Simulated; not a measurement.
# Reflection and absorption of CdSe

Cadmoselite (CdSe), hexagonal, space group P6₃mc (No. 186), with a = 4.300 Å and c = 7.020 Å. The response was computed with PBE, for independent particles, on a mesh of 9 × 9 × 5 k-points with the bands interpolated in between, with Gaussian lines of 0.17 eV full width. The curves follow from the dielectric function for the field along the optic axis.

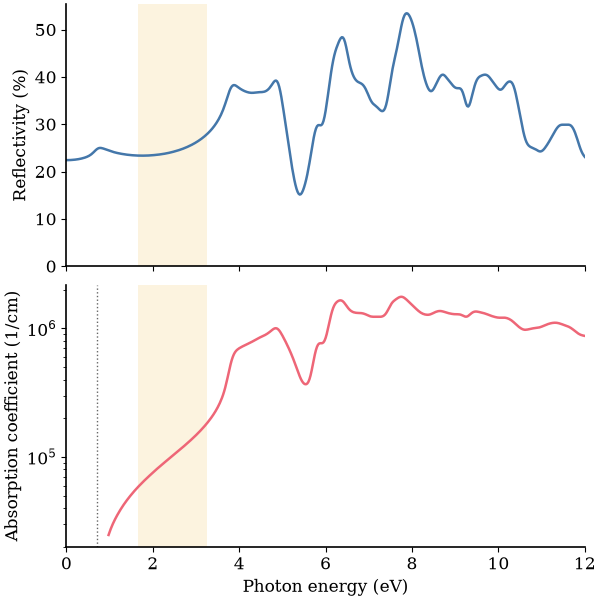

At normal incidence a surface in air reflects 22.4 % of light far below the gap, as long as the ions hold still. In the range shown reflectivity peaks at 7.9 eV with 53 %. The dotted line marks the smallest vertical gap, 0.70 eV. The absorption curve is drawn from 1.0 eV on, since nearer the gap the width of the lines shapes it. At 2.0 eV the coefficient is 76000 per cm, so the intensity falls to 1/e within 132 nm. Visible light is shaded.

Excitons are missing, so measured absorption is stronger near its onset. Local fields are left out too. The gap of PBE is as a rule too small: direct transitions that show just above it here may need more energy in the real crystal.

Cost of the run (SCF, optical response and bands, PBE, CdSe, 4 atoms, k-mesh 6×6×3, cutoff 420 eV, dense mesh 9×9×5): 92 s of wall time on 4 threads of Arm Neoverse V1, shared host.
